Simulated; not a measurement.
**Single-point calculation of WS2**

The run: single-point calculation of WS2 (P-3m1, 12 atoms in the cell). Method and program: DFT PBEsol, scalar-relativistic, plane waves, PAW, PAW set soft_1, no spin polarisation.

The structure derives from a Materials Project entry. Figures and captions count atoms from 1; the log counts them from 0 in places.

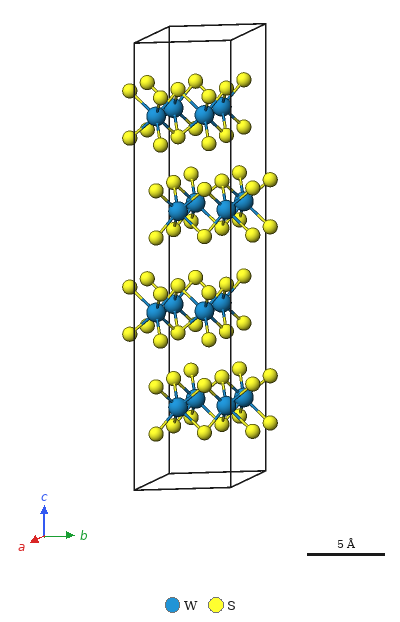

*The structure as given in the input (ball-and-stick view of the 2 × 2 repeat of the cell, with the vacuum cut short, seen slightly off an axis; bonded neighbours outside the cell are drawn too).*

Near neighbours in the crystal (not all of them lie inside the picture): W has 6 S at 2.41 to 2.42 Å; S has 3 W at 2.41 to 2.42 Å.

Summary:

```tsv
quantity	value
outcome	converged
space group (tolerance 0.01 Å)	P-3m1 (164)
electrons treated	104
free energy	−48120.2824 eV
Fermi energy	6.859 eV
gap on the k-point mesh	1.30 eV
pressure	−2.17 GPa
largest force (length of the vector)	0.258 eV/Å
hardware	4 threads of Arm Neoverse V1, 24 GiB of memory available, shared host
wall time	5 s (CPU time 15 s)
peak memory	0.8 GiB
```

Notes:

The program warns: the PAW datasets were made with another functional. Spin–orbit coupling is left out, which matters for W.

Input:
```yaml
crystal:
  lattice:
    - [3.1831225544, 0.0, 0.0]
    - [-1.5915612772, 2.7566649955, 0.0]
    - [0.0, 0.0, 35.1805582101]
  atoms:
    - { symbol: W, position: [0.66666667, 0.33333333, 0.40768339] }
    - { symbol: W, position: [0.66666667, 0.33333333, 0.7766] }
    - { symbol: W, position: [0.33333333, 0.66666667, 0.2234] }
    - { symbol: W, position: [0.33333333, 0.66666667, 0.59231661] }
    - { symbol: S, position: [0.66666667, 0.33333333, 0.17885036] }
    - { symbol: S, position: [0.66666667, 0.33333333, 0.54797631] }
    - { symbol: S, position: [0.33333333, 0.66666667, 0.36337893] }
    - { symbol: S, position: [0.33333333, 0.66666667, 0.73225816] }
    - { symbol: S, position: [0.66666667, 0.33333333, 0.26774184] }
    - { symbol: S, position: [0.66666667, 0.33333333, 0.63662107] }
    - { symbol: S, position: [0.33333333, 0.66666667, 0.45202369] }
    - { symbol: S, position: [0.33333333, 0.66666667, 0.82114964] }
basis:
  ecutwfc: 420
kpoints:
  mp_grid: { grid: [6, 6, 1] }
hamiltonian:
  xc: pbesol
  pseudopotentials: { kind: paw, paw: { folder: soft_1 } }
scf:
  occupations: { method: gaussian, width: 0.1 }
output:
  forces: true
  stress: true
  eigenvalues: true
```

Run as:
```bash
dft run input.yaml --threads 4 --pin off --max-ram 8192MiB --backend cpu --events-out ev --progress --plain --runs-dir out
```

Log:
```
Warning: [file] the record states the generating functional pbe (its physics header spells it `PBE`), which answers neither for hamiltonian.xc's functional nor for the pbesol family's — results may be inconsistent (PPs are generated against a specific XC)
Warning: [file] the record states the generating functional pbe (its physics header spells it `PBE`), which answers neither for hamiltonian.xc's functional nor for the pbesol family's — results may be inconsistent (PPs are generated against a specific XC)
Engine: dft, aarch64-unknown-linux-gnu
Pseudopotentials: kind: paw
Pseudopotential: W, paw, valence charge 14, recommended cutoff 420 eV (normal), [file]
Pseudopotential: S, paw, valence charge 6, recommended cutoff 420 eV (normal), [file]
Functional definition: PBEsol
  exchange = pbesol_x
  correlation = pbesol_c
Crystal: 12 atoms, lattice volume = 308.702 Å³
Basis set: ecut = 420 eV, 6081 PW (Γ), exchange–correlation on 48×48×480 points (8 copies of the dense FFT grid, shifted against one another)
Bands: 64, of which v1, the nominal top of the filled ones, is band 52 counted from 1 (51 counted from 0)
Symmetry: 12 space group operations
Space group: P-3m1 (ITA 164), of the structure as read, at distance tolerance 6.8e-5 Å
k-points: 7 of 36
Non-local potential: W, projectors of the file, l = 0: 3, l = 1: 2, l = 2: 2, l = 3: 1
Non-local potential: S, projectors of the file, l = 0: 2, l = 1: 2, l = 2: 1
PAW form: soft (Blöchl's): semilocal exchange-correlation on the pseudo side does not see the compensation charge
PAW frozen core: W, regenerated for the run's functional, and the local potential with it (the file was generated under x = pbe(κ = 0.804, μ = 0.2195149727645171), c = pbe(β = 0.06672455060314922))
PAW frozen core: S, regenerated for the run's functional, and the local potential with it (the file was generated under x = pbe(κ = 0.804, μ = 0.2195149727645171), c = pbe(β = 0.06672455060314922))
PAW one-centre angular grid: W, 590 points (default); XC on 64 Gauss nodes
PAW one-centre angular grid: S, 110 points (default); XC on 64 Gauss nodes
Initial density: superposition of atomic densities (neutral atoms: chi_scale 0, normalization atom)
Initial wavefunctions: pseudopotential atomic-orbital guess
Functional: x = pbesol(κ = 0.804, μ = 0.12345679012345678), c = pbesol(β = 0.046)
SCF iter   1: F=—  HF=-48121.934040 eV  |F-HF|=—  |Δ(HF+E_count)|=         —  Δρ=3.80e-2  dr2=4.92e0  ethr=3.10e-3  ⟨swp⟩=7.6  Hψ=2159  notcnv=0
preconditioner: auto → Resta (q_TF=auto, 2.276 Å⁻¹)  ε∞=5.3  [insulator: Δε(μ)=1.195 eV  Ē_g=8.644 eV  σ=0.100 eV  W_gap=1.00  n_scr=24 (ndim 8)  ℏωp=17.9 eV  f_vac=0.269  D(μ)=0.00/eV (n_scr^D=0)  ε∞_Penn≈5.3  vacuum switching on, ρ_ref=5.4e-3 e/Å³]
SCF iter   2: F=—  HF=-48120.640796 eV  |F-HF|=—  |Δ(HF+E_count)|=    1.29e0  Δρ=1.76e-2  dr2=1.41e0  ethr=3.10e-3  ⟨swp⟩=2.1  Hψ=755  notcnv=0  defer=35
SCF iter   3: F=—  HF=-48120.331245 eV  |F-HF|=—  |Δ(HF+E_count)|=   3.10e-1  Δρ=8.18e-3  dr2=2.83e-1  ethr=1.36e-3  ⟨swp⟩=2.6  Hψ=682  notcnv=0  defer=35
SCF iter   4: F=—  HF=-48120.279028 eV  |F-HF|=—  |Δ(HF+E_count)|=   5.22e-2  Δρ=2.07e-3  dr2=1.91e-2  ethr=2.72e-4  ⟨swp⟩=2.4  Hψ=819  notcnv=0  defer=35
SCF iter   5: F=—  HF=-48120.281532 eV  |F-HF|=—  |Δ(HF+E_count)|=   2.50e-3  Δρ=4.69e-4  dr2=1.40e-3  ethr=1.83e-5  ⟨swp⟩=2.4  Hψ=746  notcnv=0  defer=35
SCF iter   6: F=—  HF=-48120.282529 eV  |F-HF|=—  |Δ(HF+E_count)|=   9.98e-4  Δρ=2.67e-4  dr2=1.51e-3  ethr=1.35e-6  ⟨swp⟩=2.6  Hψ=750  notcnv=0  defer=35
SCF iter   7: F=—  HF=-48120.282484 eV  |F-HF|=—  |Δ(HF+E_count)|=   4.57e-5  Δρ=9.30e-5  dr2=6.67e-5  ethr=1.35e-6  ⟨swp⟩=2.0  Hψ=557  notcnv=0  defer=35
SCF iter   8: F=—  HF=-48120.282351 eV  |F-HF|=—  |Δ(HF+E_count)|=   1.32e-4  Δρ=2.72e-5  dr2=5.59e-6  ethr=6.42e-8  ⟨swp⟩=2.0  Hψ=642  notcnv=0  defer=35
SCF iter   9: F=—  HF=-48120.282355 eV  |F-HF|=—  |Δ(HF+E_count)|=   3.30e-6  Δρ=2.51e-5  dr2=5.63e-6  ethr=5.37e-9  ⟨swp⟩=2.3  Hψ=777  notcnv=0  defer=35
SCF iter  10: F=—  HF=-48120.282354 eV  |F-HF|=—  |Δ(HF+E_count)|=   7.07e-7  Δρ=4.63e-6  dr2=2.00e-7  ethr=5.37e-9  ⟨swp⟩=2.0  Hψ=589  notcnv=0  defer=35
SCF iter  11: F=-48120.282354 eV  HF=-48120.282354 eV  |F-HF|=2.47e-9  |Δ(HF+E_count)|=   5.55e-8  Δρ=1.21e-6  dr2=1.17e-8  ethr=9.62e-11  ⟨swp⟩=14.4  Hψ=2350  notcnv=0
SCF 1 converged in 11 iterations: F = -48120.282354 eV  dr2 = 1.17e-8
  greatest PAW one-centre occupation: 0.999 electrons in one spin orbital (limit 2), on the W atom at site 3 (counted from 0), in its partial waves of l = 0
```

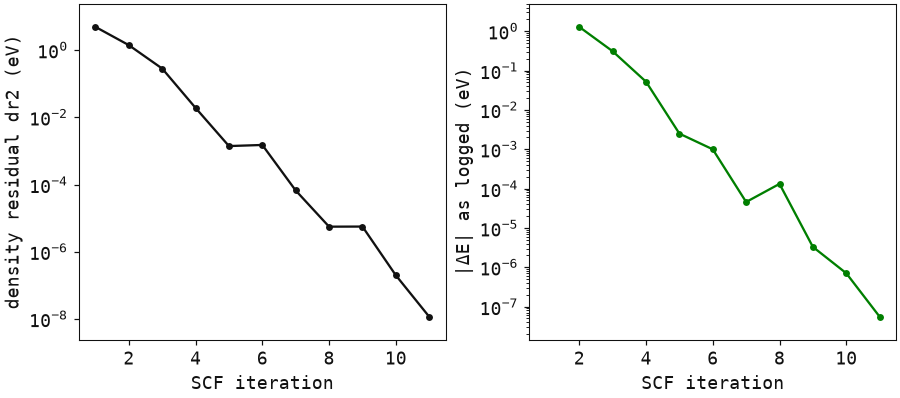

*Convergence of the self-consistent field: density residual dr2 and size of the energy change against the SCF iteration.*

The residual falls almost steadily, with no more than small rises.

```
SCF converged after 11 iterations
Free energy (F): -48120.282354 eV
Harris-Foulkes:  -48120.282354 eV  (|F-HF|=2.47e-9)
Internal energy: -48120.282354 eV  (E = F + TS)
E sigma→0 (E₀):  -48120.282354 eV
Fermi energy:    6.858726 eV
--- Per-component energies (eV) ---
  E_band       = -1296.694644
  E_kinetic    = 2532.493092
  E_local      = -57690.016740  (includes V_loc(G=0)·N_el)
  E_nonlocal   = 187.022067
  E_hartree    = 27996.734704
  E_xc         = -1768.340428
  E_vxc        = -1586.094545  (∫ρ·V_xc dr)
  E_paw        = -38542.310706  (= ΣΔE_a)
  E_vpaw       = -733.554243  (= ΣTr[D̂ρ^β])
  E_aug_tail   = 0.000620  (compensation charges beyond the density's cutoff)
  E_ewald      = 19162.752012
  E_core_change = 1.383026  (= ΣΔE_core)
  E_smearing   = -0.000000  (= −TS)
  E_closure    = 0.000000  (closes the sum)
  Σ components = -48120.282354   (vs F -48120.282354, Δ=0.00e0)
--- Forces (eV/Å), atoms counted from 1 ---
  atom   1  W     -0.00000000     0.00000000     0.02054120
  atom   2  W      0.00000000     0.00000000     0.12696811
  atom   3  W      0.00000000    -0.00000000    -0.12696811
  atom   4  W      0.00000000    -0.00000000    -0.02054120
  atom   5  S      0.00000000     0.00000000     0.25787580
  atom   6  S      0.00000000     0.00000000     0.09489908
  atom   7  S     -0.00000000    -0.00000000     0.07484477
  atom   8  S     -0.00000000    -0.00000000     0.11195625
  atom   9  S      0.00000000     0.00000000    -0.11195625
  atom  10  S      0.00000000     0.00000000    -0.07484477
  atom  11  S      0.00000000    -0.00000000    -0.09489908
  atom  12  S     -0.00000000    -0.00000000    -0.25787580
  max |Σ_I F_I| component: 5.55e-17 eV/Å
--- Stress (GPa, compression-positive) ---
       -2.725383       0.000000       0.000000
        0.000000      -2.725383      -0.000000
        0.000000      -0.000000      -1.068521
  P = ⅓ Tr σ = -2.1731 GPa (-21.731 kbar)
--- Band table (eV; the first three rows and the last of 7) ---
  k-point 0: bands = ["-68.1741", "-68.1741", "-68.1726", "-68.1726", "-32.4298", "-32.4298", "-32.4291", "-32.4291", "-32.2692", "-32.2692", "-32.2692", "-32.2692", "-32.2674", "-32.2674", "-32.2674", "-32.2674", "-9.0750", "-9.0384", "-8.9981", "-8.9795", "-7.4309", "-7.3708", "-7.3004", "-7.2491", "-0.9028", "-0.7417", "-0.5335", "-0.3693", "2.8373", "2.8373", "2.8402", "2.8402", "2.8701", "2.8701", "2.8701", "2.8701", "3.0446", "3.3977", "3.8737", "4.0870", "4.0870", "4.0980", "4.0980", "4.1197", "4.1197", "4.1203", "4.1203", "4.3407", "5.4396", "5.7345", "6.0307", "6.2144", "8.6305", "8.6305", "8.6327", "8.6327", "8.6358", "8.6358", "8.6362", "8.6362", "8.7957", "8.7957", "8.8156", "8.8156"]
  k-point 1: bands = ["-68.1699", "-68.1699", "-68.1684", "-68.1684", "-32.4142", "-32.4142", "-32.4136", "-32.4136", "-32.3552", "-32.3552", "-32.3532", "-32.3532", "-32.2892", "-32.2892", "-32.2874", "-32.2874", "-8.6298", "-8.5939", "-8.5541", "-8.5354", "-7.2601", "-7.2060", "-7.1444", "-7.1009", "-0.3957", "-0.2402", "-0.0360", "0.1277", "1.8466", "1.8598", "1.8845", "1.8867", "2.2934", "2.4870", "2.6761", "2.7857", "3.2612", "3.2691", "3.2956", "3.2959", "3.4841", "3.4985", "3.5205", "3.5214", "4.1447", "4.2610", "4.4559", "4.6862", "5.2741", "5.3987", "5.5033", "5.5548", "7.9766", "8.0886", "8.2435", "8.4018", "8.4472", "8.4736", "8.4830", "8.5103", "8.5430", "8.6139", "8.6706", "8.6960"]
  k-point 2: bands = ["-68.1615", "-68.1615", "-68.1600", "-68.1600", "-32.5235", "-32.5235", "-32.5209", "-32.5209", "-32.3828", "-32.3828", "-32.3823", "-32.3823", "-32.3290", "-32.3290", "-32.3271", "-32.3271", "-7.5804", "-7.5499", "-7.5152", "-7.5002", "-6.8658", "-6.8286", "-6.7906", "-6.7677", "-0.1594", "-0.1005", "-0.0350", "0.0017", "1.0214", "1.0394", "1.0701", "1.2434", "1.2475", "1.3641", "1.4227", "1.4532", "2.6255", "2.6416", "2.6643", "2.6664", "3.6909", "3.7882", "3.9225", "4.0478", "4.0896", "4.1133", "4.1391", "4.1444", "4.4688", "4.5259", "4.5797", "4.6097", "8.1230", "8.2577", "8.2788", "8.3007", "8.3275", "8.3482", "8.4408", "8.6206", "9.1873", "9.3442", "9.5341", "9.6801"]
  k-point 6: bands = ["-68.1551", "-68.1551", "-68.1536", "-68.1536", "-32.5218", "-32.5218", "-32.5190", "-32.5190", "-32.4871", "-32.4870", "-32.4848", "-32.4848", "-32.3592", "-32.3592", "-32.3589", "-32.3589", "-6.5704", "-6.5704", "-6.5491", "-6.5491", "-6.4435", "-6.4435", "-6.4259", "-6.4259", "-0.0942", "-0.0652", "-0.0333", "-0.0210", "0.3441", "0.3441", "0.3665", "0.3665", "1.1714", "1.2125", "1.2549", "1.2790", "1.8110", "1.8110", "1.8603", "1.8603", "2.4745", "2.4745", "2.5365", "2.5365", "3.4145", "3.4145", "3.4475", "3.4475", "5.6829", "5.7157", "5.7537", "5.7797", "7.5176", "7.5176", "7.5368", "7.5368", "8.7442", "8.9306", "9.1881", "9.4145", "9.7583", "9.7583", "9.7878", "9.7878"]
```

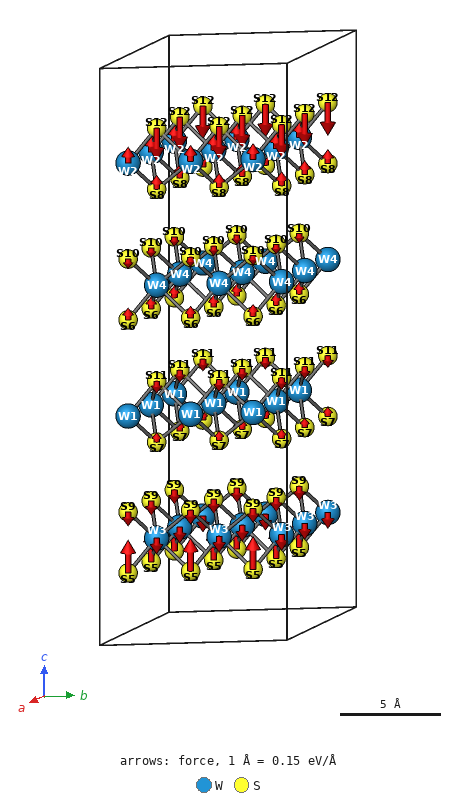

*Forces on the atoms as red arrows (ball-and-stick view of the 3 × 3 repeat of the cell, with the vacuum cut short, seen slightly off an axis; atoms are numbered from 1 in the order of the input).*

The largest act on S5, S12 (0.26 eV/Å); W2, W3 (0.13 eV/Å); S8, S9 (0.11 eV/Å); S6, S11 (0.09 eV/Å). The geometry is not a stationary point of this energy.

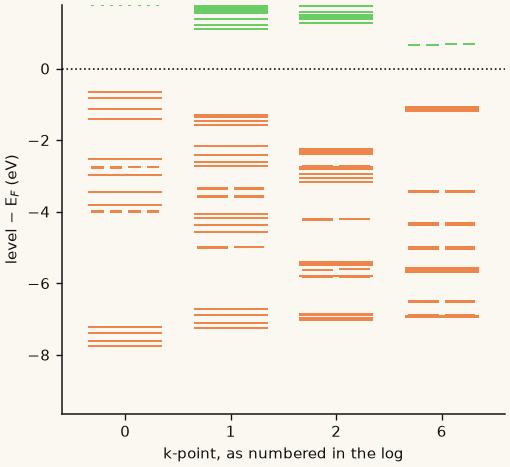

*Kohn–Sham levels near the Fermi level (dotted) at the few k-points that the log prints; levels within 0.02 eV of each other stand side by side.*

Among these points the highest filled and lowest empty levels are 1.30 eV apart, which is the gap on the mesh.
